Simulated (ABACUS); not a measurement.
ZnO: single-point calculation at one volume of an equation of state (part 1 of 2)

The run: single-point calculation at one volume of an equation of state of ZnO (4 atoms in the cell). Method and program: Kohn-Sham DFT of a periodic cell, SCAN, SG15 ONCV 1.2 PBE, no spin polarisation (ABACUS 3.10.1).

The structure derives from an entry of the Crystallography Open Database. It belongs to a series of runs on one base structure; here: volume scaled by 0.98.

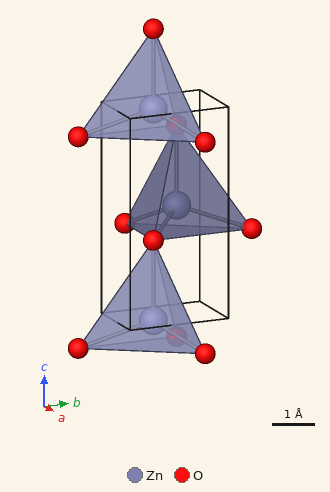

*The input geometry (polyhedral view of the cell of the calculation, seen slightly off an axis; polyhedra are completed across the faces of the cell).*

### The input
```
INPUT_PARAMETERS
suffix              ZnO
calculation         scf
basis_type          pw
pseudo_dir          ./
symmetry            1
dft_functional      scan
ecutwfc             97
pseudo_rcut         10
nspin               1
nbands              32
ks_solver           dav
smearing_method     fd
smearing_sigma      0.00367493
scf_thr             1e-08
scf_nmax            100
mixing_type         broyden
mixing_beta         0.7
cal_force           1
cal_stress          1
mixing_tau          1
kpar                4
```

### File STRU
```
ATOMIC_SPECIES
Zn 65.3800 Zn_ONCV_PBE-1.2.upf
O 15.9990 O_ONCV_PBE-1.2.upf

LATTICE_CONSTANT
1.8897261246

LATTICE_VECTORS
3.2274999067 0.0000000000 0.0000000000
-1.6137499533 2.7950969099 0.0000000000
0.0000000000 0.0000000000 5.1707703030

ATOMIC_POSITIONS
Cartesian

Zn
0.0
2
1.6137499535 0.9316989699 0.0000000000 1 1 1
-0.0000000001 1.8633979400 2.5853851515 1 1 1

O
0.0
2
-0.0000000001 1.8633979400 4.5451588040 1 1 1
1.6137499535 0.9316989699 1.9597736525 1 1 1
```

### File KPT
```
K_POINTS
0
Gamma
6 6 3 0 0 0
```

Run on 4 threads of AMD EPYC (Zen 3), 16 GiB of memory available, shared host.

Launched with:
```bash
OMP_NUM_THREADS=1 mpirun -np 4 abacus > log
```

### Log
```
ABACUS v3.10.1

               Atomic-orbital Based Ab-initio Computation at UStc

 ------------------------------------------------------------------------------------

 READING GENERAL INFORMATION
                           global_out_dir = OUT.ZnO/
                           global_in_card = INPUT
                               pseudo_dir = ./
                              orbital_dir =
                                    DSIZE = 4
                                    GSIZE = 1

 READING UNITCELL INFORMATION
                                    ntype = 2
                  lattice constant (Bohr) = 1.88973
              lattice constant (Angstrom) = 1

 READING ATOM TYPE 1
                               atom label = Zn
                      L=0, number of zeta = 1
                      L=1, number of zeta = 1
                      L=2, number of zeta = 1
             number of atom for this type = 2

 READING ATOM TYPE 2
                               atom label = O
                      L=0, number of zeta = 1
                      L=1, number of zeta = 1
                      L=2, number of zeta = 1
             number of atom for this type = 2

                        TOTAL ATOM NUMBER = 4
CARTESIAN COORDINATES ( UNIT =       1.889726124600 Bohr ).
    atom                   x                   y                   z     mag                  vx                  vy                  vz
tauc_Zn1            1.6137499535        0.9316989699        0.0000000000  0.0000        0.0000000000        0.0000000000        0.0000000000
tauc_Zn2           -0.0000000001        1.8633979400        2.5853851515  0.0000        0.0000000000        0.0000000000        0.0000000000
tauc_O1           -0.0000000001        1.8633979400        4.5451588040  0.0000        0.0000000000        0.0000000000        0.0000000000
tauc_O2            1.6137499535        0.9316989699        1.9597736525  0.0000        0.0000000000        0.0000000000        0.0000000000

                          Volume (Bohr^3) = 314.786
                             Volume (A^3) = 46.6464

 Lattice vectors: (Cartesian coordinate: in unit of a_0)
              +3.2275                  +0                  +0
             -1.61375             +2.7951                  +0
                   +0                  +0            +5.17077
 Reciprocal vectors: (Cartesian coordinate: in unit of 2 pi/a_0)
            +0.309837           +0.178885                  -0
                   -0           +0.357769                  -0
                   +0                  -0           +0.193395
 The esolver type has been set to : ksdft_pw

                PAO radial cut off (Bohr) = 10

 Read in pseudopotential file is Zn_ONCV_PBE-1.2.upf
                     pseudopotential type = NC
          exchange-correlation functional = PBE
                 nonlocal core correction = 0
                        valence electrons = 20
                                     lmax = 2
                           number of zeta = 0
                     number of projectors = 6
                           L of projector = 0
                           L of projector = 0
                           L of projector = 1
                           L of projector = 1
                           L of projector = 2
                           L of projector = 2
 XC functional updated to : scan
          exchange-correlation functional = SCAN
                PAO radial cut off (Bohr) = 10

 Read in pseudopotential file is O_ONCV_PBE-1.2.upf
                     pseudopotential type = NC
          exchange-correlation functional = PBE
                 nonlocal core correction = 0
                        valence electrons = 6
                                     lmax = 1
                           number of zeta = 0
                     number of projectors = 4
                           L of projector = 0
                           L of projector = 0
                           L of projector = 1
                           L of projector = 1
 XC functional updated to : scan
          exchange-correlation functional = SCAN
     initial pseudo atomic orbital number = 0

 SETUP THE ELECTRONS NUMBER
            electron number of element Zn = 20
      total electron number of element Zn = 40
             electron number of element O = 6
       total electron number of element O = 12
            AUTOSET number of electrons:  = 52
                           occupied bands = 26
                                   NBANDS = 32
                                   NLOCAL = 36

%%%%%%%%%%%%%%%%%%%%%%%%%%%%%%%%%%%%%%%%%%%%%%%%%%%%%%%%%%%%%%%%%%%%%%%%%%%%%%%%%%%%%%%%%%%%%%%%%%%%%%%%%%
 Warning: the number of valence electrons in pseudopotential > 12 for Zn: [Ar] 3d10 4s2
 Pseudopotentials with additional electrons can yield (more) accurate outcomes, but may be less efficient.
 If you're confident that your chosen pseudopotential is appropriate, you can safely ignore this warning.
%%%%%%%%%%%%%%%%%%%%%%%%%%%%%%%%%%%%%%%%%%%%%%%%%%%%%%%%%%%%%%%%%%%%%%%%%%%%%%%%%%%%%%%%%%%%%%%%%%%%%%%%%%

 SETUP THE PLANE WAVE BASIS
 energy cutoff for charge/potential (unit:Ry) = 388
            fft grid for charge/potential = [ 40, 40, 64 ]
                        fft grid division = [ 1, 1, 1 ]
        big fft grid for charge/potential = [ 40, 40, 64 ]
                                     nbxx = 102400
                                     nrxx = 102400

 SETUP PLANE WAVES FOR CHARGE/POTENTIAL
                    number of plane waves = 40591
                         number of sticks = 1003

 PARALLEL PW FOR CHARGE/POTENTIAL
     PROC   COLUMNS(POT)             PW
        1           1003          40591
 --------------- sum -------------------
        1           1003          40591
                            number of |g| = 1898
                                  max |g| = 35.0933
                                  min |g| = 0

----------- Double Check Mixing Parameters Begin ------------
mixing_type: broyden
mixing_beta: 0.7
mixing_gg0: 1
mixing_gg0_min: 0.1
mixing_ndim: 8
----------- Double Check Mixing Parameters End ------------

 LATTICE VECTORS: (CARTESIAN COORDINATE: IN UNIT OF A0)
              +3.2275                  +0                  +0
             -1.61375             +2.7951                  +0
                   +0                  +0            +5.17077
                       right hand lattice = 1
                                   NORM_A = 3.2275
                                   NORM_B = 3.2275
                                   NORM_C = 5.17077
                           ALPHA (DEGREE) = 90
                           BETA  (DEGREE) = 90
                           GAMMA (DEGREE) = 120

 The lattice vectors have been changed (STRU_SIMPLE.cif)

(for optimal symmetric configuration:)
                             BRAVAIS TYPE = 4
                     BRAVAIS LATTICE NAME = 04. Hexagonal cell
                                    ibrav = 4
                                    IBRAV = 4
                                  BRAVAIS = HEXAGONAL CELL
                       LATTICE CONSTANT A = 3.2275
                                C/A RATIO = 1.6021
Original cell was already a primitive cell.
                        ROTATION MATRICES = 24
              PURE POINT GROUP OPERATIONS = 6
                   SPACE GROUP OPERATIONS = 12
                                       C2 = 0
                                       C3 = 2
                                       C4 = 0
                                       C6 = 0
                                       S1 = 3
                                       S3 = 0
                                       S4 = 0
                                       S6 = 0
                              POINT GROUP = C_3v
                                       C2 = 1
                                       C3 = 2
                                       C4 = 0
                                       C6 = 2
                                       S1 = 6
                                       S3 = 0
                                       S4 = 0
                                       S6 = 0
               POINT GROUP IN SPACE GROUP = C_6v

 SETUP K-POINTS
                                    nspin = 1
                   Input type of k points = Monkhorst-Pack(Gamma)
                                   nkstot = 108
                       right hand lattice = 1
(for reciprocal lattice: )
                             BRAVAIS TYPE = 4
                     BRAVAIS LATTICE NAME = 04. Hexagonal cell
                                    ibrav = 4
                       right hand lattice = 1
(for k-lattice: )
                             BRAVAIS TYPE = 4
                     BRAVAIS LATTICE NAME = 04. Hexagonal cell
                                    ibrav = 4
                       right hand lattice = 1
                        ROTATION MATRICES = 24
                               nkstot_ibz = 14
K-POINTS REDUCTION ACCORDING TO SYMMETRY
     IBZ    DIRECT_X    DIRECT_Y    DIRECT_Z  WEIGHT  ibz2bz
       1  0.00000000  0.00000000  0.00000000  0.0093       0
       2 -0.16666667  0.16666667  0.00000000  0.0556       1
       3 -0.33333333  0.33333333  0.00000000  0.0556       2
       4  0.50000000  0.50000000  0.00000000  0.0278       3
       5 -0.16666667  0.33333333  0.00000000  0.0556       7
       6  0.50000000  0.33333333  0.00000000  0.1111       8
       7  0.33333333  0.33333333  0.00000000  0.0185      14
       8  0.00000000  0.00000000  0.33333333  0.0185      36
       9 -0.16666667  0.16666667  0.33333333  0.1111      37
      10 -0.33333333  0.33333333  0.33333333  0.1111      38
      11  0.50000000  0.50000000  0.33333333  0.0556      39
      12 -0.16666667  0.33333333  0.33333333  0.1111      43
      13  0.50000000  0.33333333  0.33333333  0.2222      44
      14  0.33333333  0.33333333  0.33333333  0.0370      50

                               nkstot now = 14
[... K-POINTS DIRECT COORDINATES: 14 rows ...]

           k-point number in this process = 4
       minimum distributed K point number = 3
[... stars of the k points ...]

[... K-POINTS CARTESIAN COORDINATES: 4 rows ...]

[... K-POINTS DIRECT COORDINATES: 4 rows ...]

 SETUP PLANE WAVES FOR WAVE FUNCTIONS
     energy cutoff for wavefunc (unit:Ry) = 97
              fft grid for wave functions = [ 40, 40, 64 ]
                    number of plane waves = 6825
                         number of sticks = 301

 PARALLEL PW FOR WAVE FUNCTIONS
     PROC   COLUMNS(POT)             PW
        1            301           6825
 --------------- sum -------------------
        1            301           6825

 SETUP NONLOCAL PSEUDOPOTENTIALS IN PLANE WAVE BASIS
 Zn non-local projectors:
 projector 1 L=0
 projector 2 L=0
 projector 3 L=1
 projector 4 L=1
 projector 5 L=2
 projector 6 L=2
 O non-local projectors:
 projector 1 L=0
 projector 2 L=0
 projector 3 L=1
 projector 4 L=1
      TOTAL NUMBER OF NONLOCAL PROJECTORS = 52

 Init Non-Local PseudoPotential table :
 Init Non-Local-Pseudopotential done.

                                     npwx = 5143

 -------------------------------------------
 SELF-CONSISTENT
 -------------------------------------------
                                 init_chg = atomic

 PW ALGORITHM --------------- ION=   1  ELEC=   1--------------------------------

 Density error is 0.722297567239
                          Error Threshold = 0.01
----------------------------------------------------------
     Energy           Rydberg                 eV
----------------------------------------------------------
 E_KohnSham     -864.1469916215      -11757.3229956103
 E_Harris       -868.1614514132      -11811.9425231692
 E_Fermi        0.6945304321         9.4495713108
----------------------------------------------------------

 PW ALGORITHM --------------- ION=   1  ELEC=   2--------------------------------

 Density error is 0.42284870478
                          Error Threshold = 0.00138903378315
----------------------------------------------------------
     Energy           Rydberg                 eV
----------------------------------------------------------
 E_KohnSham     -864.4860728556      -11761.9364324791
 E_Harris       -856.1316064381      -11648.2680854515
 E_Fermi        0.8164746877         11.1087080253
----------------------------------------------------------

 PW ALGORITHM --------------- ION=   1  ELEC=   3--------------------------------

 Density error is 0.0130191191231
                          Error Threshold = 0.000813170586115
----------------------------------------------------------
     Energy           Rydberg                 eV
----------------------------------------------------------
 E_KohnSham     -864.6565610776      -11764.2560437409
 E_Harris       -862.6196789884      -11736.5428411733
 E_Fermi        0.7708304832         10.4876867641
```
